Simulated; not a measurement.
# SiC (Moissanite 3C, F-43m): modes against biaxial strain in the (001) plane, part 2 of 3

Wanted: the shifts of the zone-centre modes of SiC (Moissanite 3C, F-43m) with strain.

DFT LDA, scalar-relativistic, plane waves, PAW; PAW set soft_1.

So far. Step 3 (Tight relaxation): The forces vanish by symmetry and the pressure is 0.000 GPa, within the tolerances set. The cell now holds 10.14 Å³/atom.

## (4) Zone-centre response at rest

The modes at rest are the reference of the series, and the response to a field gives the dielectric tensor and the Born charges.

Contents of input.yaml:

```yaml
crystal:
  lattice:
    - [0.0, 2.1645341292, 2.1645341292]
    - [2.1645341292, 0.0, 2.1645341292]
    - [2.1645341292, 2.1645341292, 0.0]
  atoms:
    - { symbol: C, position: [0.75, 0.75, 0.75] }
    - { symbol: Si, position: [0.0, 0.0, 0.0] }
kpoints:
  mp_grid: { grid: [12, 12, 12] }
hamiltonian:
  xc: lda
  pseudopotentials: { kind: paw, paw: { folder: soft_1 }, xc_functional: pbe }
scf:
  occupations: { method: fixed }
output:
  eigenvalues: true
phonons:
  method: dfpt
  dielectric: true
  rigid_motions: translations
```

Command:

```
> dft run input.yaml --threads 4 --pin off --max-ram 10240MiB --backend cpu --events-out ev --progress --plain --runs-dir out
```

Numbers of over 12 decimals in the logs are rounded to 6 here.

Output:

```text
[...]
Crystal: 2 atoms, lattice volume = 20.283 Å³
Basis set: ecut = 420 eV, 411 PW (Γ), exchange–correlation on 48×48×48 points (8 copies of the dense FFT grid, shifted against one another)
Bands: 8, of which v1, the nominal top of the filled ones, is band 4 counted from 1 (3 counted from 0)
Symmetry: 24 space group operations
k-points: 280 of 1728 (irreducible under 4 space group operations, time reversal used)
[...]
SCF iter   1: F=—  HF=-853.799648 eV  |F-HF|=—  |Δ(HF+E_count)|=         —  Δρ=1.41e-1  dr2=4.89e0  ethr=3.10e-3  ⟨swp⟩=4.5  Hψ=15608  notcnv=0  defer=290
[...]
SCF iter   8: F=-852.205129 eV  HF=-852.205129 eV  |F-HF|=1.71e-12  |Δ(HF+E_count)|=  1.25e-10  Δρ=2.48e-7  dr2=5.09e-12  ethr=1.25e-12  ⟨swp⟩=7.5  Hψ=14334  notcnv=0
SCF 1 converged in 8 iterations: F = -852.205129 eV  dr2 = 5.09e-12
[...]
NSCF: frozen V_eff on 1 k-points
DFPT response loops at Γ: preconditioner auto → none (the input reference at scf.mixing.eps_inf says where Resta's filter doesn't serve); β = 0.50; Broyden in place of MSR1
── the response to a field inside a basis, on 12×12×12 k-points: an SCF that follows is theirs, and a resumed run solves both again ──
Bands: 5, of which v1, the nominal top of the filled ones, is band 4 counted from 1 (3 counted from 0)
k-points: 182 of 1728 (irreducible under 6 space group operations, time reversal used)
[...]
Eigensolver: Dense (182 Hₖ)
SCF iter   1: F=—  HF=-852.206024 eV  |F-HF|=—  |Δ(HF+E_count)|=         —  Δρ=2.50e-4  dr2=1.62e-6  ethr=1.00e-1
[...]
SCF iter   4: F=-852.206025 eV  HF=-852.206025 eV  |F-HF|=2.16e-11  |Δ(HF+E_count)|=   3.13e-8  Δρ=1.83e-6  dr2=2.32e-10  ethr=1.34e-9
SCF 1 converged in 4 iterations: F = -852.206025 eV  dr2 = 2.32e-10
[...]
SCF converged after 8 iterations
Free energy (F): -852.205129 eV
[...]
Internal energy: -852.205129 eV  (E = F + TS)
E sigma→0 (E₀):  -852.205129 eV
Fermi energy:    9.498477 eV
[...]
--- Band table (eV; the first three rows and the last of 280) ---
[...]
--- Phonons (Γ-DFPT): 2 representative perturbations + reference, on 280 of 1728 k-points (Σ response iterations 6) ---
  k mesh reduced under 4 symmetry operations, with k and −k counted as one. Each operation leaves every solved perturbation unchanged. A smaller set is not considered because the run solves the response to a homogeneous field
  ASR residual: 1.412e-4 → 0.000e0 eV/Å²; symmetrization residual: 1.794e-7 eV/Å²
  ASR residual per site (eV/Å²): 1.41e-4 2.63e-5
  Γ frequencies (cm⁻¹): 0.00 0.00 0.00 797.81 797.81 797.81
  ε∞ (high-frequency dielectric tensor):
        6.920560     0.000000    -0.000000
        0.000000     6.920560     0.000000
       -0.000000     0.000000     6.920560
  ε⁰ (static dielectric tensor: ions relaxed, cell fixed):
       10.300233    -0.000000    -0.000000
       -0.000000    10.300233     0.000000
       -0.000000     0.000000    10.300233
  ε⁰ − ε∞ (ionic part):
        3.379673    -0.000000    -0.000000
       -0.000000     3.379673     0.000000
       -0.000000     0.000000     3.379673
  softest optical mode at Γ: 797.81 cm⁻¹; the repairs (sum rule, projections) moved no ω² at Γ by more than (1.79 cm⁻¹)²
  Born effective charges Z* (e; rows j = field, columns β = displacement):
    site 0:
        -2.73128    0.00000    0.00000
         0.00000   -2.73128   -0.00000
         0.00000   -0.00000   -2.73128
    site 1:
         2.73128   -0.00000   -0.00000
        -0.00000    2.73128    0.00000
        -0.00000    0.00000    2.73128
  Z* charge neutrality: 6.989e-4 e pre-enforcement
  solved inside a basis spanned on kpoints, on 12×12×12 k-points, its susceptibility summed on 16×16×16: ε∞ is read to err by 1.9e-2, Z* by 9.3e-3 e (field_mesh: kpoints solves on kpoints); Z* is corrected for what the basis lacks
  optical modes at Γ without the LO–TO term, one row a degenerate level:
      ω (cm⁻¹)  modes    IR ((D/Å)²/amu)
        797.81      3            61.3711
  optical modes at Γ + LO–TO along q̂ = [1.0000, 0.0000, 0.0000]:
      ω (cm⁻¹)  modes    IR ((D/Å)²/amu)
        797.81      2            40.9141
        973.32      1            20.4570
  optical modes at Γ + LO–TO along q̂ = [0.0000, 1.0000, 0.0000]:
      ω (cm⁻¹)  modes    IR ((D/Å)²/amu)
        797.81      2            40.9141
        973.32      1            20.4570
  optical modes at Γ + LO–TO along q̂ = [0.0000, 0.0000, 1.0000]:
      ω (cm⁻¹)  modes    IR ((D/Å)²/amu)
        797.81      2            40.9141
        973.32      1            20.4570
```

The job ended after 8.2 s (4 threads of Arm Neoverse V2, shared host; peak memory 0.49 GiB).

The column dr2 measures how far the density is from self-consistency, as an energy; F and HF (Harris–Foulkes) agree once it is small.

This step gave:

* sum-rule residual before enforcement: 1.41e-4 eV/Å²
* miss of the charge sum rule: 6.99e-4 e
* estimated error of the dielectric tensor: 0.01880
* estimated error of the Born charges: 0.009263 e
* point group: -43m
* highest optical mode at the zone centre (no LO-TO term): 797.8 cm⁻¹
* lowest optical zone-centre mode: 797.8 cm⁻¹
* mean high-frequency dielectric constant: 6.921
* largest Born charge (third of the trace): -2.731 e
* mean static dielectric constant: 10.30
* top of the zone-centre spectrum with the field: 973.3 cm⁻¹

Without the LO-TO term. Patterns of degenerate modes are one choice out of their space. Modes at Γ, with each element's share of the kinetic energy:

| mode | frequency (cm⁻¹) | symmetry | C % | Si % |
| --- | --- | --- | --- | --- |
| 1 | 0.0 | acoustic | 30 | 70 |
| 2 | 0.0 | acoustic | 30 | 70 |
| 3 | 0.0 | acoustic | 30 | 70 |
| 4 | 797.8 | T2 | 70 | 30 |
| 5 | 797.8 | T2 | 70 | 30 |
| 6 | 797.8 | T2 | 70 | 30 |

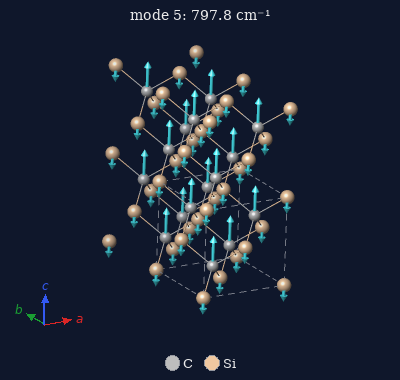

Displacement patterns of mode 5 at Γ; arrows are exaggerated. Bonds to atoms that aren't drawn are left out. 1×2×2 conventional cells are drawn. Some periodic images of atoms are drawn too.

Optical modes at the zone centre, without and with the macroscopic field of the longitudinal modes; each column is sorted by frequency, so a row need not hold one and the same mode. Modes with and without the field, by row:

| rank among optical modes | no field (cm⁻¹) | q along (1, 0, 0) (cm⁻¹) |
| --- | --- | --- |
| 1 | 797.8 | 797.8 |
| 2 | 797.8 | 797.8 |
| 3 | 797.8 | 973.3 |

Born charge (rows field, columns displacement) (e), principal values of the symmetric part by kind of site:

| atom | atoms with these values | low | middle | high | mean |
| --- | --- | --- | --- | --- | --- |
| C1 | 1 | -2.73 | -2.73 | -2.73 | -2.73 |
| Si2 | 1 | 2.73 | 2.73 | 2.73 | 2.73 |

In full for Si2:

```
2.73 0.00 0.00
0.00 2.73 0.00
0.00 0.00 2.73
```

High-frequency dielectric tensor:

```
6.92 0.00 0.00
0.00 6.92 0.00
0.00 0.00 6.92
```

Static dielectric tensor (ions relaxed, fixed cell):

```
10.30  0.00  0.00
 0.00 10.30  0.00
 0.00  0.00 10.30
```

Transverse modes. Infrared lines, with heights relative to the strongest:

| position (cm⁻¹) | label | relative intensity |
| --- | --- | --- |
| 798 | T2 | 100 |

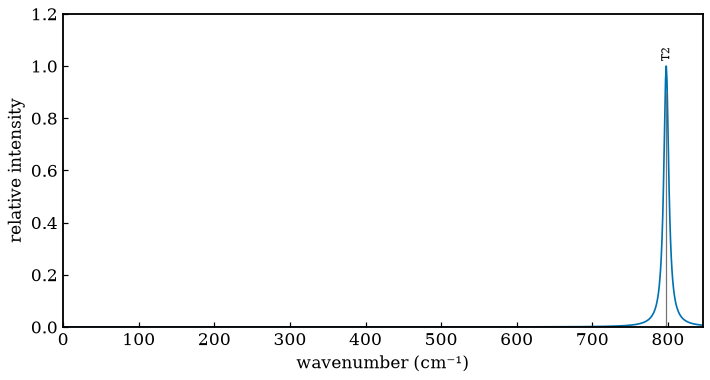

The infrared spectrum, broadened with Lorentzians of width 8 cm⁻¹; bars mark the lines.

Before it was imposed, the acoustic sum rule was missed by 1.4e-4 eV/Å² and the charge sum rule by 7.0e-4 e. Small misses are needed for a sound result but don't prove that mesh and cutoff are converged. The lowest optical mode is real, 798 cm⁻¹.

## (5) Relaxation of a member: biaxial strain of +4 % in the (001) plane

The cell takes a biaxial strain of +4 % in the (001) plane. The strained lengths are held, while the rest of the cell and the atoms relax.

input.yaml, the sections that differ from step 4:

```yaml
crystal:
  lattice:
    - [0.0, 2.2511154944, 2.1166674667]
    - [2.2511154944, 0.0, 2.1166674667]
    - [2.2511154944, 2.2511154944, 0.0]
  atoms:
    - { symbol: C, position: [0.75, 0.75, 0.75] }
    - { symbol: Si, position: [0.0, 0.0, 0.0] }
  conventional_axes: [[-1, 1, 1], [1, -1, 1], [1, 1, -1]]
scf:
  occupations: { method: gaussian, width: 0.02 }
output:
  forces: true
  stress: true
  eigenvalues: true
relax:
  adjacent_minimum: "off"
  f_tol: 0.001
  max_steps: 60
  cell: { stress_tol: 0.01, fix: [a, b, gamma] }
# kpoints, hamiltonian: as in step 4
# phonons: removed
```

Output:

```text
[...]
Crystal: 2 atoms, lattice volume = 21.453 Å³
Basis set: ecut = 420 eV, 411 PW (Γ)
Bands: 8, of which v1, the nominal top of the filled ones, is band 4 counted from 1 (3 counted from 0)
Symmetry: 8 space group operations
[...]
k-points: 163 of 1728 (time reversal used)
[...]
--- Band table (eV; the first three rows and the last of 163) ---
[...]
--- Relaxed structure (4 steps of the walk, 4 accepted, 2 SCFs on fresh bases) ---
[...]
cell:  # Å, volume = 21.2824 Å³
    - [4.658520517258209e-19, 2.2511154944, 2.099883]
    - [2.2511154944, 0, 2.099883]
    - [2.2511154944, 2.2511154944, 4.954423820634375e-19]
  atoms:
    - { symbol: C, position: [0.75, 0.75, 0.750000] }
    - { symbol: Si, position: [0, 0, 0] }
[key lines of the parts left out:]
SCF converged after 4 iterations
Free energy (F): -852.122014 eV
Fermi energy:    9.529798 eV
P = ⅓ Tr σ = -10.4070 GPa (-104.070 kbar)
```

The job ended after 4.6 s (4 threads; peak memory 0.32 GiB).

Relaxation path:

| step | energy less that of the first step (eV) | largest force component (eV/Å) | pressure (GPa) | volume (Å³) |
| --- | --- | --- | --- | --- |
| 1 | 0.0000 | 0.0000 | -11.81 | 21.45 |
| 2 | -0.0013 | 0.0000 | -10.86 | 21.34 |
| 3 | -0.0015 | 0.0000 | -10.41 | 21.28 |
| 4* | -0.0013 | 0.0000 | -10.42 | 21.28 |
| 5 | -0.0013 | 0.0000 | -10.41 | 21.28 |
| 6* | -0.0013 | 0.0000 | -10.41 | 21.28 |

Relaxation steps marked * repeat the geometry before them on a plane-wave basis chosen anew for their cell, so energy and pressure can jump there.

Forces are held to the 8 operations that the run works with; a distortion that breaks them can't arise in this run.

| conventional cell, symmetrised | before | after | change |
| --- | --- | --- | --- |
| a (Å) | 3.184 | 3.184 | +0.0 % |
| b (Å) | 3.184 | 3.184 | +0.0 % |
| c (Å) | 4.233 | 4.200 | -0.8 % |
| volume (Å³/atom) | 10.73 | 10.64 | -0.8 % |

The relaxed structure:

```xyz
2
Lattice="0.0000 2.2511 2.0999 2.2511 0.0000 2.0999 2.2511 2.2511 0.0000" Properties=species:S:1:pos:R:3 pbc="T T T"
C     3.3767    3.3767    3.1498
Si    0.0000    0.0000    0.0000
```

Numbers from this step:

- pressure: -10.41 GPa
- gap on the k-mesh: 0.6698 eV
- volume per atom: 10.64 Å³

The forces vanish by symmetry.

## (6) Zone-centre modes of the member: biaxial strain of +4 % in the (001) plane

The zone-centre modes follow for biaxial strain of +4 % in the (001) plane, with the response to a field.

input.yaml, the sections that differ from step 5:

```yaml
crystal:
  lattice:
    - [0.0, 2.2511154944, 2.0998833777]
    - [2.2511154944, 0.0, 2.0998833777]
    - [2.2511154944, 2.2511154944, 0.0]
  atoms:
    - { symbol: C, position: [0.75, 0.75, 0.75] }
    - { symbol: Si, position: [0.0, 0.0, 0.0] }
scf:
  occupations: { method: fixed }
output:
  eigenvalues: true
phonons:
  method: dfpt
  dielectric: true
  rigid_motions: translations
# kpoints, hamiltonian: as in step 5
# relax: removed
```

Output:

```text
[...]
Crystal: 2 atoms, lattice volume = 21.282 Å³
Basis set: ecut = 420 eV, 411 PW (Γ), exchange–correlation on 48×48×48 points (8 copies of the dense FFT grid, shifted against one another)
Bands: 8, of which v1, the nominal top of the filled ones, is band 4 counted from 1 (3 counted from 0)
Symmetry: 8 space group operations
k-points: 868 of 1728 (irreducible under 1 space group operation, time reversal used)
[...]
SCF iter   1: F=—  HF=-853.572459 eV  |F-HF|=—  |Δ(HF+E_count)|=         —  Δρ=1.31e-1  dr2=4.56e0  ethr=3.10e-3  ⟨swp⟩=4.6  Hψ=48431  notcnv=0  defer=1068
[...]
SCF iter   8: F=-852.122015 eV  HF=-852.122015 eV  |F-HF|=5.23e-12  |Δ(HF+E_count)|=  9.06e-10  Δρ=5.11e-7  dr2=2.29e-11  ethr=1.25e-12  ⟨swp⟩=6.5  Hψ=50271  notcnv=0
SCF 1 converged in 8 iterations: F = -852.122015 eV  dr2 = 2.29e-11
[...]
Bands: 5, of which v1, the nominal top of the filled ones, is band 4 counted from 1 (3 counted from 0)
k-points: 468 of 1728 (irreducible under 2 space group operations, time reversal used)
[...]
Eigensolver: Dense (468 Hₖ)
SCF iter   1: F=—  HF=-852.122934 eV  |F-HF|=—  |Δ(HF+E_count)|=         —  Δρ=2.43e-4  dr2=1.60e-6  ethr=1.00e-1
[...]
SCF iter   4: F=-852.122935 eV  HF=-852.122935 eV  |F-HF|=2.63e-11  |Δ(HF+E_count)|=   3.28e-8  Δρ=1.88e-6  dr2=2.55e-10  ethr=1.56e-9
SCF 1 converged in 4 iterations: F = -852.122935 eV  dr2 = 2.55e-10
[...]
SCF converged after 8 iterations
Free energy (F): -852.122015 eV
[...]
Internal energy: -852.122015 eV  (E = F + TS)
E sigma→0 (E₀):  -852.122015 eV
Fermi energy:    9.194899 eV
[...]
--- Band table (eV; the first three rows and the last of 868) ---
[...]
k mesh reduced under 1 symmetry operation, with k and −k counted as one. Each operation leaves every solved perturbation unchanged. A smaller set is not considered because the run solves the response to a homogeneous field
  ASR residual: 2.038e-4 → 0.000e0 eV/Å²; symmetrization residual: 2.067e-7 eV/Å²
  ASR residual per site (eV/Å²): 2.04e-4 1.03e-4
  Γ frequencies (cm⁻¹): 0.00 0.00 0.00 744.49 751.94 751.94
  ε∞ (high-frequency dielectric tensor):
        7.215586    -0.000000    -0.000000
       -0.000000     7.215586    -0.000000
       -0.000000    -0.000000     6.936559
  ε⁰ (static dielectric tensor: ions relaxed, cell fixed):
       10.931762    -0.000000    -0.000000
       -0.000000    10.931762    -0.000000
       -0.000000    -0.000000    10.316484
  ε⁰ − ε∞ (ionic part):
        3.716177    -0.000000    -0.000000
       -0.000000     3.716177    -0.000000
       -0.000000    -0.000000     3.379925
[...]
Born effective charges Z* (e; rows j = field, columns β = displacement):
    site 0:
        -2.76508    0.00000    0.00000
         0.00000   -2.76508   -0.00000
         0.00000    0.00000   -2.61089
    site 1:
         2.76508   -0.00000   -0.00000
        -0.00000    2.76508    0.00000
        -0.00000   -0.00000    2.61089
  Z* charge neutrality: 8.651e-4 e pre-enforcement
[...]
optical modes at Γ without the LO–TO term, one row a degenerate level:
      ω (cm⁻¹)  modes    IR ((D/Å)²/amu)
        744.49      1            18.6933
        751.94      2            41.9330
  optical modes at Γ + LO–TO along q̂ = [1.0000, 0.0000, 0.0000]:
      ω (cm⁻¹)  modes    IR ((D/Å)²/amu)
        744.49      1            18.6933
        751.94      1            20.9665
        925.54      1            20.9665
  optical modes at Γ + LO–TO along q̂ = [0.0000, 1.0000, 0.0000]:
      ω (cm⁻¹)  modes    IR ((D/Å)²/amu)
        744.49      1            18.6933
        751.94      1            20.9665
        925.54      1            20.9665
  optical modes at Γ + LO–TO along q̂ = [0.0000, 0.0000, 1.0000]:
      ω (cm⁻¹)  modes    IR ((D/Å)²/amu)
        751.94      2            41.9330
        907.93      1            18.6933
```

Wall time 26 s (4 threads); peak memory 0.92 GiB.

This step gave:

| Item | Value |
| --- | --- |
| sum-rule residual before enforcement | 2.04e-4 eV/Å² |
| miss of the charge sum rule | 8.65e-4 e |
| estimated error of the dielectric tensor | 0.01997 |
| estimated error of the Born charges | 0.009673 e |
| point group | -42m |
| highest optical mode at the zone centre (no LO-TO term) | 751.9 cm⁻¹ |
| lowest optical zone-centre mode | 744.5 cm⁻¹ |
| mean high-frequency dielectric constant | 7.123 |
| largest Born charge (third of the trace) | -2.714 e |
| mean static dielectric constant | 10.73 |
| top of the zone-centre spectrum with the field | 925.5 cm⁻¹ |

Without the LO-TO term. Patterns of degenerate modes are one choice out of their space. Modes at Γ, with each element's share of the kinetic energy:

| mode | frequency (cm⁻¹) | symmetry | C % | Si % |
| --- | --- | --- | --- | --- |
| 1 | 0.0 | acoustic | 30 | 70 |
| 2 | 0.0 | acoustic | 30 | 70 |
| 3 | 0.0 | acoustic | 30 | 70 |
| 4 | 744.5 | B2 | 70 | 30 |
| 5 | 751.9 | E | 70 | 30 |
| 6 | 751.9 | E | 70 | 30 |

Transverse modes. Infrared lines, with heights relative to the strongest:

| position (cm⁻¹) | label | relative intensity |
| --- | --- | --- |
| 744 | B2 | 45 |
| 752 | E | 100 |

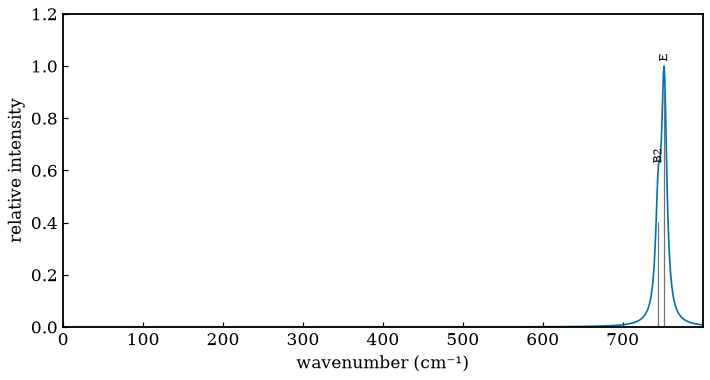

The infrared spectrum, broadened with Lorentzians of width 8 cm⁻¹; bars mark the lines.

Without the LO-TO term the lowest optical mode is real, 744 cm⁻¹, and the highest lies at 751.9 cm⁻¹.

Between step 4 and this run (strain 4 %) the value for the highest optical mode at the zone centre (no LO-TO term) moves from 798 cm⁻¹ to 752 cm⁻¹ (-6 %).

## (7) A member of the series: biaxial strain of -4 % in the (001) plane

The cell takes a biaxial strain of -4 % in the (001) plane. The strained lengths are held, while the rest of the cell and the atoms relax.

input.yaml, the sections that differ from step 6:

```yaml
crystal:
  lattice:
    - [0.0, 2.077952764, 2.2088919353]
    - [2.077952764, 0.0, 2.2088919353]
    - [2.077952764, 2.077952764, 0.0]
  atoms:
    - { symbol: C, position: [0.75, 0.75, 0.75] }
    - { symbol: Si, position: [0.0, 0.0, 0.0] }
  conventional_axes: [[-1, 1, 1], [1, -1, 1], [1, 1, -1]]
scf:
  occupations: { method: gaussian, width: 0.02 }
output:
  forces: true
  stress: true
  eigenvalues: true
relax:
  adjacent_minimum: "off"
  f_tol: 0.001
  max_steps: 60
  cell: { stress_tol: 0.01, fix: [a, b, gamma] }
# kpoints, hamiltonian: as in step 6
# phonons: removed
```

Output:

```text
[...]
Crystal: 2 atoms, lattice volume = 19.075 Å³
Basis set: ecut = 420 eV, 371 PW (Γ)
Bands: 8, of which v1, the nominal top of the filled ones, is band 4 counted from 1 (3 counted from 0)
Symmetry: 8 space group operations
[...]
k-points: 163 of 1728 (time reversal used)
[...]
P = ⅓ Tr σ = 13.6635 GPa (136.635 kbar)
--- Band table (eV; the first three rows and the last of 163) ---
[...]
--- Relaxed structure (4 steps of the walk, 4 accepted, 2 SCFs on fresh bases) ---
[...]
cell:  # Å, volume = 19.1972 Å³
    - [0, 2.077952764, 2.222990]
    - [2.077952764, 0, 2.222990]
    - [2.077952764, 2.077952764, 0]
  atoms:
    - { symbol: C, position: [0.750000, 0.750000, 0.750000] }
    - { symbol: Si, position: [0, 0, 0] }
[key lines of the parts left out:]
SCF converged after 4 iterations
Free energy (F): -852.106976 eV
Fermi energy:    10.853422 eV
```

It took 4.5 s on 4 threads; peak memory 0.31 GiB; 17 s of CPU time.

The steps of the relaxation:

| step | energy less that of the first step (eV) | largest force component (eV/Å) | pressure (GPa) | volume (Å³) |
| --- | --- | --- | --- | --- |
| 1 | 0.0000 | 0.0000 | 15.54 | 19.08 |
| 2 | -0.0010 | 0.0000 | 14.33 | 19.15 |
| 3 | -0.0011 | 0.0000 | 13.67 | 19.20 |
| 4* | -0.0012 | 0.0000 | 13.68 | 19.20 |
| 5 | -0.0012 | 0.0000 | 13.66 | 19.20 |
| 6* | -0.0012 | 0.0000 | 13.66 | 19.20 |

Relaxation steps marked * repeat the geometry before them on a plane-wave basis chosen anew for their cell, so energy and pressure can jump there.

The run keeps the 8 symmetry operations that it works with, so distortions that break them were not tested.

| conventional cell, symmetrised | before | after | change |
| --- | --- | --- | --- |
| a (Å) | 2.939 | 2.939 | -0.0 % |
| b (Å) | 2.939 | 2.939 | -0.0 % |
| c (Å) | 4.418 | 4.446 | +0.6 % |
| volume (Å³/atom) | 9.54 | 9.60 | +0.6 % |

Final coordinates:

```xyz
2
Lattice="0.0000 2.0780 2.2230 2.0780 0.0000 2.2230 2.0780 2.0780 0.0000" Properties=species:S:1:pos:R:3 pbc="T T T"
C     3.1169    3.1169    3.3345
Si    0.0000    0.0000    0.0000
```

Numbers from this step:

* pressure: 13.66 GPa
* gap on the k-mesh: 0.8672 eV
* volume per atom: 9.599 Å³

The forces vanish by symmetry.

The cell grew by 0.6 % in volume.

(Part 2 of 3 ends here.)

[Logs are printed without paths, hosts, clocks, repeated set-up lines and the standing remarks that a program may print on its own settings, such as how far it seeks lower states.]

[Hosts, paths, dates, database ids (printed as entryN), source tags and the programs' standing remarks are cut or masked in the printed files.]
